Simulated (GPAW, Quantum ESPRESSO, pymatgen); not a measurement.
# Beryllium: a ladder of relaxations against experiment, part 2 of 2

A determination of Beryllium (Acta Crystallographica, Section B 40 169 1984; from the Crystallography Open Database) has the symmetry P6_3/mmc by its coordinates and, in the standard setting, a = 2.2853 Å, c = 3.5842 Å; the temperature isn't stated. Of 2 other database entries left by a screen for date, conditions and known doubts (one for each paper, copies merged, outliers from papers on other subjects dropped), 2 agree within 0.3 % on the edges; their volumes differ by +0.1 to +0.1 %. The database also has entries of this formula in P2_12_12, which weren't examined. The calculations give a static lattice, without the thermal and zero-point expansion that the measured cell holds, so a cell somewhat smaller than measured can be the better one. The base settings aren't converged: a higher cutoff moves the PBE volume by +0.4 %. The base settings aren't converged: a denser mesh moves the PBE edges by up to 0.24 %. How near does each level of theory come, and at what cost?

Plane-wave DFT relaxations.

So far, conv a (Å): step 2 (PBE, the base run (Quantum ESPRESSO, GBRV 1.5 ultrasoft)) 2.27; step 3 (PBEsol GBRV ultrasoft, pseudo files Be …) 2.26; step 4 (LDA GBRV ultrasoft, pseudo files Be: be_lda_v1.4.uspp.F.UPF) 2.23; step 5 (rVV10 GBRV ultrasoft) 2.26.

## (6) rev-vdW-DF2

Level of this step: DFT, rev-vdW-DF2, plane waves, GBRV 1.5 ultrasoft potentials, scalar-relativistic, no spin, cell and ions relaxed at zero pressure, no thermal or zero-point expansion (Quantum ESPRESSO).

rev-vdW-DF2 pairs the second vdW-DF kernel with a softer exchange; it runs on the PBE potentials.

The input, pw.in:

```
&control
  calculation = 'vc-relax'
  pseudo_dir = './'
  outdir = './tmp'
  disk_io = 'none'
  tstress = .true.
  tprnfor = .true.
  forc_conv_thr = 3.89e-04
  etot_conv_thr = 1.0e-4
  nstep = 60
/
&system
  ibrav = 0
  nat = 2
  ntyp = 1
  ecutwfc = 40
  ecutrho = 240
  occupations = 'smearing'
  smearing = 'fd'
  degauss = 0.00367
  input_dft = 'vdw-df2-b86r'
/
&electrons
  conv_thr = 1.0e-08
  mixing_beta = 0.4
  electron_maxstep = 120
/
&ions
/
&cell
  press_conv_thr = 0.15
/
ATOMIC_SPECIES
  Be 9.012 be_pbe_v1.4.uspp.F.UPF
CELL_PARAMETERS angstrom
  2.28530000 0.00000000 0.00000000
  -1.14265000 1.97912786 0.00000000
  0.00000000 0.00000000 3.58420000
ATOMIC_POSITIONS crystal
  Be 0.33333333 0.66666667 0.25000000
  Be 0.66666667 0.33333333 0.75000000
K_POINTS automatic
  16 16 9 0 0 0
```

Launch:

```sh
> OMP_NUM_THREADS=1 mpirun -n 4 pw.x -nk 4 -in pw.in > pw.x.log
```

The program printed:

```text
[banner, memory and clock lines left out]
Program PWSCF v.7.5 starts

          URL

     IMPORTANT: XC functional enforced from input :
     Exchange-correlation= VDW-DF2-B86R
                           (   1   4  26   0   2   0   0)
     Any further DFT definition will be discarded
     Please, verify this is what you really want

     Message from routine setup:
     using ibrav=0 with symmetry is DISCOURAGED, use correct ibrav instead

[...]
0.00000000  -0.00000000  -0.00000800            0.00       -0.00       -1.18

     Message from routine punch:
     Nothing written, as per user request (disk_io='none')

     [... timings left out ...]
Note: The following floating-point exceptions are signalling: IEEE_UNDERFLOW_FLAG
Note: The following floating-point exceptions are signalling: IEEE_UNDERFLOW_FLAG
Note: The following floating-point exceptions are signalling: IEEE_UNDERFLOW_FLAG
Note: The following floating-point exceptions are signalling: IEEE_UNDERFLOW_FLAG
[key lines of the parts left out:]
!    total energy              =     -56.46881267 Ry
the Fermi energy is     8.6627 ev
convergence has been achieved in   6 iterations
```

Wall time 25 s (4 MPI ranks of Arm Neoverse V1, shared host); peak memory 0.27 GiB.

Conventional cell: a = 2.2678 Å (-0.77 %), c = 3.5566 Å (-0.77 %); volume 7.920 Å³ an atom.

rev-vdW-DF2: volume error -2.3 %, against -2.3 % for PBE; the edges move by 0.07 % at most.

## (7) LDA (GPAW)

LDA is run once more in GPAW, as an independent check.

An ASE script drives it: GPAW 26.7.0, plane waves to 700 eV, k-mesh 16×16×9, Fermi–Dirac 0.05 eV, symmetry fixed, BFGS on atoms and cell to 0.01 eV/Å.

Launch:

```sh
> OMP_NUM_THREADS=1 mpirun -n 4 gpaw python run.py > run.log
```

The program printed:

```text
Step     Time          Energy          fmax
BFGS:    0 --:--:--       -8.372952        0.362509
BFGS:    1 --:--:--       -8.378092        0.315205
BFGS:    2 --:--:--       -8.394257        0.045094
BFGS:    3 --:--:--       -8.394318        0.025976
BFGS:    4 --:--:--       -8.394339        0.017928
BFGS:    5 --:--:--       -8.394375        0.005995
converged: True
cell: [  2.23896   2.23896   3.51944  90.       90.      120.     ]
pressure (GPa): -0.086
```

Conventional cell: a = 2.2390 Å (-2.03 %), c = 3.5194 Å (-1.81 %); volume 7.640 Å³ an atom.

LDA (GPAW): volume error -5.7 %, against -6.9 % for LDA; the edges move by 0.45 % at most; the base run's own cutoff isn't converged, which accounts for part at most of it.

## (8) PBE-D3(BJ)

A dispersion term is added to PBE, to see how much it pulls the cell in.

pw.in: that of step 6 with these lines changed.

```diff
@@ -20,3 +20,5 @@
   degauss = 0.00367
-  input_dft = 'vdw-df2-b86r'
+  vdw_corr = 'dft-d3'
+  dftd3_version = 4
+  dftd3_threebody = .false.
 /
```

Launch:

```sh
> OMP_NUM_THREADS=1 mpirun -n 4 pw.x -nk 4 -in pw.in > pw.x.log
```

The program printed:

```text
[banner, memory and clock lines left out]
Program PWSCF v.7.5 starts

          URL

     Message from routine setup:
     using ibrav=0 with symmetry is DISCOURAGED, use correct ibrav instead

     G-vector sticks info

     bravais-lattice index     =            0
     lattice parameter (alat)  =       4.3186  a.u.
     unit-cell volume          =     109.3971 (a.u.)^3
     number of atoms/cell      =            2
[...]
-0.00000000  -0.00000000  -0.00002467           -0.00       -0.00       -3.63

     Message from routine punch:
     Nothing written, as per user request (disk_io='none')

     [... timings left out ...]
Note: The following floating-point exceptions are signalling: IEEE_UNDERFLOW_FLAG
Note: The following floating-point exceptions are signalling: IEEE_UNDERFLOW_FLAG
Note: The following floating-point exceptions are signalling: IEEE_UNDERFLOW_FLAG
Note: The following floating-point exceptions are signalling: IEEE_UNDERFLOW_FLAG
[key lines of the parts left out:]
!    total energy              =     -56.54659657 Ry
the Fermi energy is     9.2708 ev
convergence has been achieved in   6 iterations
```

The job ended after 9.2 s (4 MPI ranks; peak memory 0.24 GiB).

Conventional cell: a = 2.2198 Å (-2.87 %), c = 3.4953 Å (-2.48 %); volume 7.458 Å³ an atom.

The last calculation, on a fresh basis, leaves -0.38 GPa. That residue limits the comparison, and a cutoff test may show a larger error.

PBE-D3(BJ): volume error -8.0 %, against -2.3 % for PBE; the edges move by 2.05 % at most.

## (9) Side by side

| run | Δa (%) | Δc (%) | c/a | ΔV (%) | wall time |
| --- | --- | --- | --- | --- | --- |
| PBE | -0.83 | -0.70 | 1.5705 | -2.3 | 8.2 s |
| PBEsol | -1.17 | -0.94 | 1.5721 | -3.2 | 8.3 s |
| LDA | -2.46 | -2.16 | 1.5733 | -6.9 | 8.1 s |
| rVV10 | -1.25 | -0.94 | 1.5733 | -3.4 | 11 s |
| rev-vdW-DF2 | -0.77 | -0.77 | 1.5683 | -2.3 | 25 s |
| LDA (GPAW) | -2.03 | -1.81 | 1.5719 | -5.7 | – |
| PBE-D3(BJ) | -2.87 | -2.48 | 1.5746 | -8.0 | 9.2 s |

The measured c/a is 1.5684. Quantum ESPRESSO times are on 4 MPI ranks of Arm Neoverse V1, shared host.

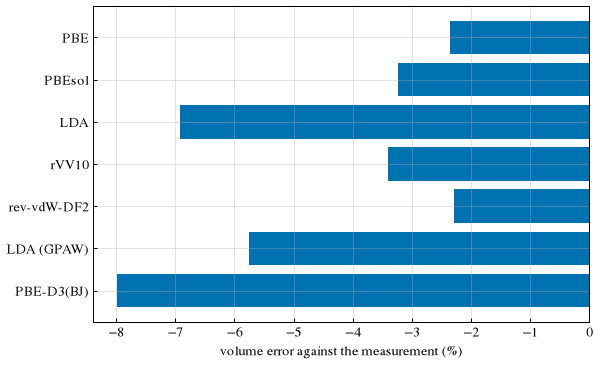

Volume error of each run; bars to the left are cells smaller than measured.

## (10) What came out

```
measured volume                            : 8.105 Å³ an atom
range over the levels shown, base settings : -8.0 to -2.3 %
a, rev-vdW-DF2                             : 2.2678 Å (measured 2.2853 Å)
c, rev-vdW-DF2                             : 3.5566 Å (measured 3.5842 Å)
```

In words: Among the levels shown here at base settings, second runs of a level in another program or with other potentials apart, nearest the measured volume is rev-vdW-DF2 (-2.3 %) and furthest PBE-D3(BJ) (-8.0 %). Thermal and zero-point motion add to the measured volume, from a few tenths of a percent in stiff or open networks to a few percent in soft salts, soft metals and crystals of the lightest elements, and a static lattice lacks it, so the fair target lies somewhat below the measured value, by an amount that wasn't calculated. The order among levels that lie close together is therefore not settled, and convergence was looked at for the base level at most. Even PBE lies below the measured volume. Dispersion changes the volume by -5.6 points in PBE-D3(BJ). LDA (GPAW) lands +1.2 points from the LDA run in Quantum ESPRESSO (single edges by up to 0.4 %); the base run's own cutoff isn't converged, which accounts for part at most of it. A further PBE run with a higher cutoff moved an edge by 0.13 % and the volume by +0.4 %, so the base settings aren't converged to better than that, and agreement or rank within it isn't safe. Among the Quantum ESPRESSO levels shown, wall times run from 8.1 s (LDA) to 25 s (rev-vdW-DF2); they depend on the number of relaxation steps and on a shared host as well as on the functional. The series held 12 more runs that this account leaves out, of which 2 used unsound settings on purpose. Further levels at base settings are among them, so «nearest», «furthest» and the ranges hold for the levels shown alone.

[Logs are printed without paths, hosts, clocks, repeated set-up lines and the standing remarks that a program may print on its own settings, such as how far it seeks lower states.]

[Hosts, paths, dates, database ids (printed as entryN), source tags and the programs' standing remarks are cut or masked in the printed files.]

[Quantum ESPRESSO's closing line is left out.]
